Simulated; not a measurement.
# Vibrational spectrum of crystalline GaN

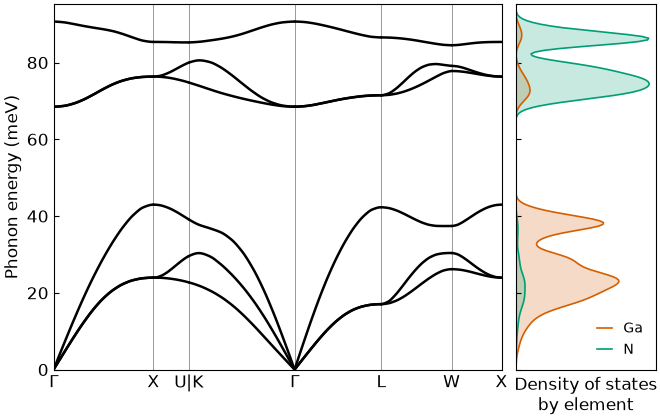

GaN, cubic, space group F4̄3m (No. 216); a = 4.455 Å. Frequencies computed with LDA by density-functional perturbation theory on 4 × 4 × 4 wavevectors (a plane-wave cutoff of 420 eV and 12 × 12 × 12 k-points), at the computed lattice constants. The density of states is smoothed a little.

Between 43.0 and 68.5 meV there are no modes; this gap parts the acoustic from the optical branches. Ga has most of the kinetic energy under the gap (about 95 %), N over it (about 95 %). The slopes of the acoustic branches next to Γ give speeds of sound towards X of 4.6 km/s for the two transverse waves and 7.0 km/s for the longitudinal one. With these modes the heat capacity at 300 K is 70 % of the Dulong–Petit value. The zero-point energy comes to 79 meV per atom. Close to Γ the long-range electric field of the longitudinal optical vibrations matters: towards X the highest mode starts at 90.7 meV, while without that field no zone-centre mode would lie above 68.5 meV.

| point | frequencies (meV) |
| --- | --- |
| Γ | 0.0 (3×), 68.5 (2×), 90.7 |
| X | 24.0 (2×), 43.0, 76.3 (2×), 85.4 |
| U, K | 22.7, 29.6, 39.1, 74.8, 80.0, 85.3 |
| L | 17.0 (2×), 42.3, 71.5 (2×), 86.6 |
| W | 26.2, 30.4, 37.4, 77.8, 79.1, 84.5 |

Cost of the run (DFPT phonons, LDA, GaN, 2 atoms, k-mesh 12×12×12, cutoff 420 eV, q-mesh 4×4×4): 1.9 min of wall time on 4 threads of Intel Xeon Platinum 8488C (Sapphire Rapids), shared host.
